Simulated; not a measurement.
Run report: Pb, field-gradient calculation

Pb (I4₁/amd, 2 atoms in the cell), computed with DFT, LDA, PAW with the program's default frozen-core files, scalar-relativistic, no spin polarisation.

The structure derives from a Materials Project entry. It belongs to a series of runs on one base structure; here: equal xx and yy strain of +2 %, PAW files.

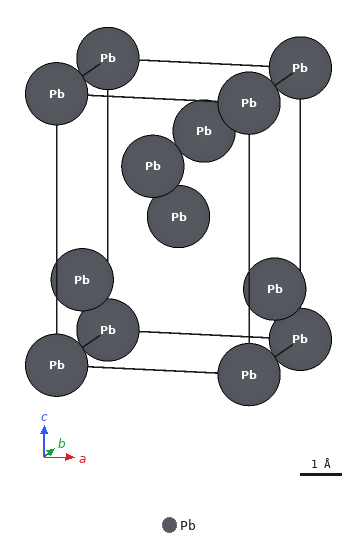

**Figure 1.** The structure as given in the input (spheres-only view of the cell 2 times as large as that of the calculation, set on its symmetry axes, seen slightly off an axis).

Input file:
```yaml
crystal:
  lattice:
    - [0.0, 3.5077800566, 3.4390000555]
    - [3.5077800566, 0.0, 3.4390000555]
    - [3.5077800566, 3.5077800566, 0.0]
  atoms:
    - { symbol: Pb, position: [0.0, 0.0, 0.0] }
    - { symbol: Pb, position: [0.25, 0.25, 0.25] }
kpoints:
  mp_grid: { grid: [8, 8, 8] }
scf:
  occupations: { method: fermi_dirac, width: 0.05 }
hamiltonian:
  xc: lda
  pseudopotentials: { kind: paw }
output:
  forces: true
  stress: true
  eigenvalues: true
  efg: { contact_densities: true }
  write_density: true
  write_potential: true
  elf: true
  volumetric_format: npy
```

Hardware: 1 thread of Arm Neoverse V1, 24 GiB of memory available, shared host.

Run as:
```bash
dft run input.yaml --threads 1 --pin off --max-ram 3072MiB --backend cpu --events-out ev --progress --plain --runs-dir out
```

The program's output:
```
Pb: output.efg is read without spin–orbit coupling, which moves field gradients at and beside such atoms by some per cent and up to a factor of two; PAW files take it under magnetization.noncollinear and magnetization.spin_orbit
Engine: dft, aarch64-unknown-linux-gnu
Pseudopotentials: kind: paw
Pseudopotential: Pb, paw, valence charge 14, recommended cutoff 420 eV (normal), Pb.paw
Functional definition: SPW92
  exchange = slater_x
  correlation = pw_c
Crystal: 2 atoms, lattice volume = 84.630 Å³
Basis set: ecut = 420 eV, 1647 PW (Γ)
Bands: 18, of which v1, the nominal top of the filled ones, is band 14 counted from 1 (13 counted from 0)
Symmetry: 16 space group operations
Space group: I41/amd (ITA 141), of the structure as read, at distance tolerance 4.4e-5 Å
k-points: 59 of 512
Non-local potential: Pb, projectors of the file, l = 0: 2, l = 1: 2, l = 2: 2, l = 3: 2
PAW form: soft (Blöchl's): semilocal exchange-correlation on the pseudo side does not see the compensation charge
PAW frozen core: Pb, regenerated for the run's functional, and the local potential with it (the file was generated under x = pbe(κ = 0.804, μ = 0.2195149727645171), c = pbe(β = 0.06672455060314922))
PAW one-centre angular grid: Pb, 590 points (default); XC on 64 Gauss nodes
Initial density: superposition of atomic densities (neutral atoms: chi_scale 0, normalization atom), corrected by the library's trained network
Initial wavefunctions: pseudopotential atomic-orbital guess
Functional: x = slater, c = lda
SCF iter   1: F=—  HF=-23204.061581 eV  |F-HF|=—  |Δ(HF+E_count)|=         —  Δρ=3.83e-3  dr2=9.32e-3  ethr=1.77e-3  ⟨swp⟩=6.2  Hψ=5655  notcnv=0
preconditioner: auto → Kerker (q_TF=auto, 2.269 Å⁻¹)  [metal: Δε(μ)=0.050 eV  Ē_g=16.485 eV  σ=0.050 eV  W_gap=0.25  n_scr=14 (ndim 8)  ℏωp=21.4 eV  f_vac=0.131  D(μ)=0.52/eV (n_scr^D=0)]
SCF iter   2: F=—  HF=-23204.057665 eV  |F-HF|=—  |Δ(HF+E_count)|=   3.92e-3  Δρ=1.77e-3  dr2=2.27e-3  ethr=3.33e-5  ⟨swp⟩=2.4  Hψ=2287  notcnv=0
SCF iter   3: F=—  HF=-23204.056885 eV  |F-HF|=—  |Δ(HF+E_count)|=   7.80e-4  Δρ=2.59e-4  dr2=9.46e-5  ethr=8.11e-6  ⟨swp⟩=2.0  Hψ=1835  notcnv=0
SCF iter   4: F=—  HF=-23204.056933 eV  |F-HF|=—  |Δ(HF+E_count)|=   4.83e-5  Δρ=1.40e-4  dr2=3.80e-5  ethr=3.38e-7  ⟨swp⟩=3.0  Hψ=1972  notcnv=0
SCF iter   5: F=—  HF=-23204.056934 eV  |F-HF|=—  |Δ(HF+E_count)|=   7.84e-7  Δρ=3.49e-5  dr2=2.74e-6  ethr=1.36e-7  ⟨swp⟩=3.0  Hψ=1889  notcnv=0
SCF iter   6: F=-23204.056934 eV  HF=-23204.056934 eV  |F-HF|=3.90e-9  |Δ(HF+E_count)|=   4.70e-7  Δρ=7.95e-6  dr2=5.28e-8  ethr=3.57e-10  ⟨swp⟩=9.3  Hψ=8073  notcnv=0
SCF 1 converged in 6 iterations: F = -23204.056934 eV  dr2 = 5.28e-8
  greatest PAW one-centre occupation: 0.978 electrons in one spin orbital (limit 2), on the Pb atom at site 1 (counted from 0), in its partial waves of l = 2
SCF converged after 6 iterations
Free energy (F): -23204.056934 eV
Harris-Foulkes:  -23204.056934 eV  (|F-HF|=3.90e-9)
Internal energy: -23204.052773 eV  (E = F + TS)
E sigma→0 (E₀):  -23204.054854 eV
Entropy (-TS):   -0.004161 eV (-2.080 meV/atom)
Fermi energy:    6.296077 eV
--- Per-component energies (eV) ---
  E_band       = -199.914370
  E_kinetic    = 580.773224
  E_local      = -2787.192912  (includes V_loc(G=0)·N_el)
  E_nonlocal   = 707.711587
  E_hartree    = 1121.961712
  E_xc         = -436.235726
  E_vxc        = -264.682984  (∫ρ·V_xc dr)
  E_paw        = -20209.346248  (= ΣΔE_a)
  E_vpaw       = -680.457276  (= ΣTr[D̂ρ^β])
  E_aug_tail   = 0.000093  (compensation charges beyond the density's cutoff)
  E_ewald      = -2181.569076
  E_core_change = -0.155427  (= ΣΔE_core)
  E_smearing   = -0.004161  (= −TS)
  E_closure    = -0.000000  (closes the sum)
  Σ components = -23204.056934   (vs F -23204.056934, Δ=0.00e0)
--- Forces (eV/Å), atoms counted from 1 ---
  atom   1  Pb     0.00000000     0.00000000     0.00000000
  atom   2  Pb     0.00000000     0.00000000     0.00000000
  max |Σ_I F_I| component: 1.39e-17 eV/Å
--- Stress (GPa, compression-positive) ---
       -1.920790       0.000000       0.000000
        0.000000      -1.920790       0.000000
        0.000000       0.000000      -1.662152
  P = ⅓ Tr σ = -1.8346 GPa (-18.346 kbar)
--- PAW observables at the nuclei: V_zz in 10²¹ V/m², potentials from the cell's mean, atoms counted from 1 ---
  atom   1  Pb V_zz =    +1.592016   η = 0.0000   by run symmetry: allowed
            electrostatic potential = -17476.273900 V   contact ρ = 16468881.354296 e/Å³
  atom   2  Pb V_zz =    +1.592016   η = 0.0000   by run symmetry: allowed
            electrostatic potential = -17476.273900 V   contact ρ = 16468881.354296 e/Å³
--- Band table (eV; the first three rows and the last of 59) ---
  k-point 0: bands = ["-10.7893", "-10.7786", "-10.7786", "-10.7116", "-10.7065", "-10.3230", "-10.3230", "-10.3089", "-10.3033", "-10.2947", "-4.6984", "2.0151", "6.6009", "6.6009", "6.7191", "8.5690", "8.6536", "8.6536"]
  k-point 1: bands = ["-10.8000", "-10.7923", "-10.7782", "-10.6914", "-10.6874", "-10.3456", "-10.3438", "-10.3244", "-10.2777", "-10.2764", "-4.5721", "1.5939", "6.3251", "6.3518", "6.4472", "8.8283", "8.9546", "8.9576"]
  k-point 2: bands = ["-10.8182", "-10.8098", "-10.7705", "-10.6599", "-10.6569", "-10.3739", "-10.3691", "-10.3444", "-10.2602", "-10.2537", "-4.2139", "0.6305", "5.7715", "5.9234", "6.0214", "9.4154", "9.4355", "9.9427"]
  k-point 58: bands = ["-10.8374", "-10.8374", "-10.6817", "-10.6817", "-10.5012", "-10.5012", "-10.4130", "-10.4130", "-10.2241", "-10.2241", "-2.1622", "-2.1622", "4.3310", "4.3310", "7.0367", "7.0367", "13.1704", "13.1704"]
```

File rho_z.tsv:
```
# z_ang	rho[e/angstrom^3]
# format = dft-planar-average/11
# lattice	0.000000000	3.507780057	3.439000056
# lattice	3.507780057	0.000000000	3.439000056
# lattice	3.507780057	3.507780057	0.000000000
# sites	2
# site	82	0.000000000	0.000000000	0.000000000
# site	82	1.753890028	1.753890028	1.719500028
0.000000	6.216534e-1
0.137799	6.296200e-1
0.275597	6.149440e-1
0.413396	5.927425e-1
0.551194	5.775276e-1
0.688993	5.775276e-1
0.826792	5.927425e-1
0.964590	6.149440e-1
1.102389	6.296200e-1
1.240188	6.216534e-1
1.377986	5.830537e-1
1.515785	5.168007e-1
1.653583	4.337626e-1
1.791382	3.466402e-1
1.929181	2.659267e-1
2.066979	1.984491e-1
2.204778	1.469894e-1
2.342576	1.105929e-1
2.480375	8.595085e-2
2.618174	6.952605e-2
2.755972	5.889204e-2
2.893771	5.258042e-2
3.031570	4.964785e-2
3.169368	4.964785e-2
3.307167	5.258042e-2
3.444965	5.889204e-2
3.582764	6.952605e-2
3.720563	8.595085e-2
3.858361	1.105929e-1
3.996160	1.469894e-1
4.133958	1.984491e-1
4.271757	2.659267e-1
4.409556	3.466402e-1
4.547354	4.337626e-1
4.685153	5.168007e-1
4.822952	5.830537e-1
```

File v_z.tsv:
```
# z_ang	v_es[eV]	v_tot[eV]
# format = dft-planar-average/11
# xc	lda
# density_cutoff_ev	1680
# datasets	Pb=:simpson_from_first_knot:soft:shift=-2391751
# lattice	0.000000000	3.507780057	3.439000056
# lattice	3.507780057	0.000000000	3.439000056
# lattice	3.507780057	3.507780057	0.000000000
# sites	2
# site	82	0.000000000	0.000000000	0.000000000
# site	82	1.753890028	1.753890028	1.719500028
0.000000	5.399585e-1	-1.002710e1
0.137799	-2.847197e-1	-1.111480e1
0.275597	-1.217383e0	-1.224311e1
0.413396	-2.022927e0	-1.317632e1
0.551194	-2.483969e0	-1.369994e1
0.688993	-2.483969e0	-1.369994e1
0.826792	-2.022927e0	-1.317632e1
0.964590	-1.217383e0	-1.224311e1
1.102389	-2.847197e-1	-1.111480e1
1.240188	5.399585e-1	-1.002710e1
1.377986	1.152016e0	-9.087486e0
1.515785	1.654472e0	-8.193036e0
1.653583	2.212307e0	-7.179540e0
1.791382	2.902905e0	-5.980945e0
1.929181	3.776307e0	-4.572209e0
2.066979	4.847681e0	-2.970332e0
2.204778	6.048866e0	-1.272096e0
2.342576	7.214474e0	3.390033e-1
2.480375	8.145952e0	1.653866e0
2.618174	8.747952e0	2.568779e0
2.755972	9.101961e0	3.159484e0
2.893771	9.326230e0	3.542023e0
3.031570	9.439233e0	3.734270e0
3.169368	9.439233e0	3.734270e0
3.307167	9.326230e0	3.542023e0
3.444965	9.101961e0	3.159484e0
3.582764	8.747952e0	2.568779e0
3.720563	8.145952e0	1.653866e0
3.858361	7.214474e0	3.390033e-1
3.996160	6.048866e0	-1.272096e0
4.133958	4.847681e0	-2.970332e0
4.271757	3.776307e0	-4.572209e0
4.409556	2.902905e0	-5.980945e0
4.547354	2.212307e0	-7.179540e0
4.685153	1.654472e0	-8.193036e0
4.822952	1.152016e0	-9.087486e0
```

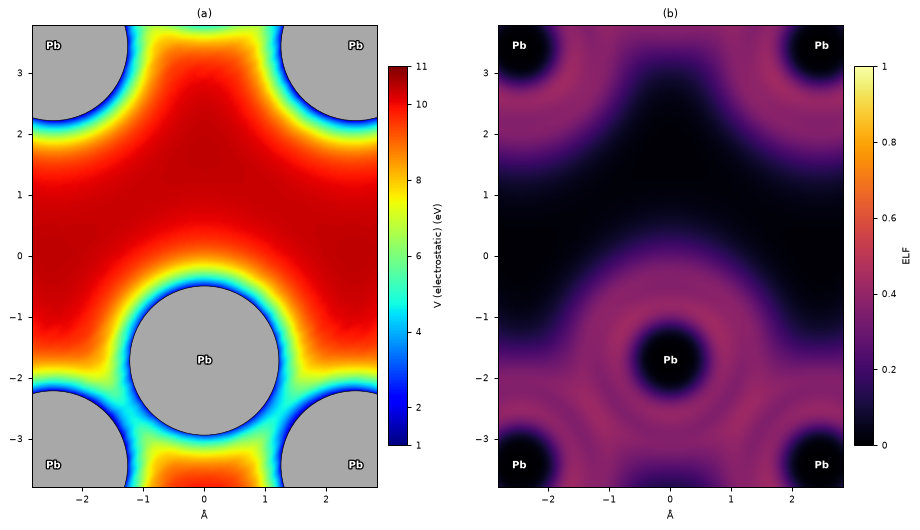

**Figure 2.** (a) electrostatic potential energy of an electron; (b) ELF on the (100) plane of the conventional cell. Grey discs, where drawn, cover atomic cores. Outside the cores the potential energy rises away from the atoms and is highest about 3.0 Å from the nearest atoms; outside the discs it spans about 9 eV, and its zero is arbitrary. Core electrons are frozen (PAW), so the fields are smoothed inside the atomic spheres.

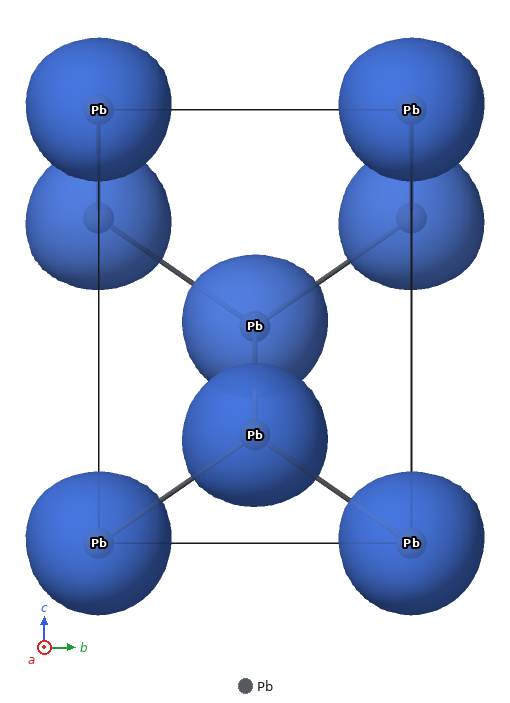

**Figure 3.** Isosurface of the valence electron density at 0.4 e/Å³ (blue), seen along the a axis. Sticks mark near contacts. The outline is the cell set on symmetry axes. At this value the density breaks into separate islands; it holds about 75 % of the electrons treated as valence (semicore included). It is pinched off along the Pb–Pb (3.02 Å) contacts. On the grid the lowest density along these lines, outside the cores, is 0.28 e/Å³ (Pb–Pb, 3.02 Å).

Key numbers:

- outcome: converged
- space group (tolerance 0.01 Å): I4₁/amd (141)
- electrons treated: 28
- free energy: −23204.0569 eV
- Fermi energy: 6.296 eV
- pressure: −1.83 GPa
- field gradient V_zz (10²¹ V/m²): Pb 1.59, Pb 1.59
- largest force (length of the vector): under 0.001 eV/Å
- wall time: 8.9 s
- peak memory: 0.42 GiB

Remarks:

Warnings of the run: the field gradients leave out spin–orbit coupling. Spin–orbit coupling is left out, which matters for Pb.
